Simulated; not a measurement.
# Surface bands of Mg(100)

A film of Mg (space group P6₃/mmc) with (100) faces, 8 atomic planes thick (a = 3.209 Å and b = 5.210 Å in the plane). Left: states weighed by their share in the top layers of the slab and the vacuum above. Right: by their share in a slice in the middle. Taken from a PBEsol calculation by the program (a plane-wave cutoff of 420 eV and 12 × 8 × 1 k-points). Zero is the Fermi level.

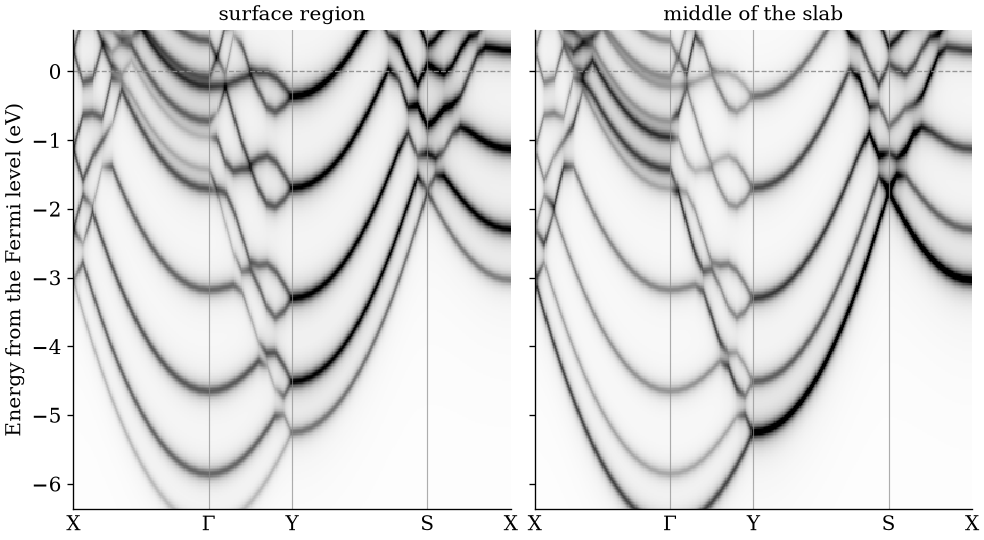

Some levels at the labelled points lean to the surface, such as the one at −0.22 eV at Γ with 76 % in the outer regions and 22 % in the middle one.

| point | energy (eV) | weight in the two outer regions (%) | weight in the middle region (%) |
| --- | --- | --- | --- |
| Γ | −0.22 | 76 | 22 |
| Y | −0.36 | 69 | 23 |
| Γ | −1.71 | 67 | 22 |
| S | −0.79 | 67 | 21 |

In a film of 8 planes a surface state's tails reach the middle, and a standing wave with a node there has little weight in it, so the two are hard to tell apart. For comparison, half of all levels shown have more than 58 % of their weight in the outer regions and more than 32 % in the middle one.

For this picture levels are drawn 140 meV wide (full width at half height), and joined by number between the computed points, so a crossing can look like a narrow gap; dark means much weight. Each panel has its own colour scale. Spin–orbit coupling is left out.

The run (SCF, states at listed k-points, fields at the nuclei and DOS, PBEsol, Mg, 8 atoms, k-mesh 12×8×1, cutoff 420 eV) took 22 s on 4 threads of AMD EPYC 7B13 (Zen 3), shared host.
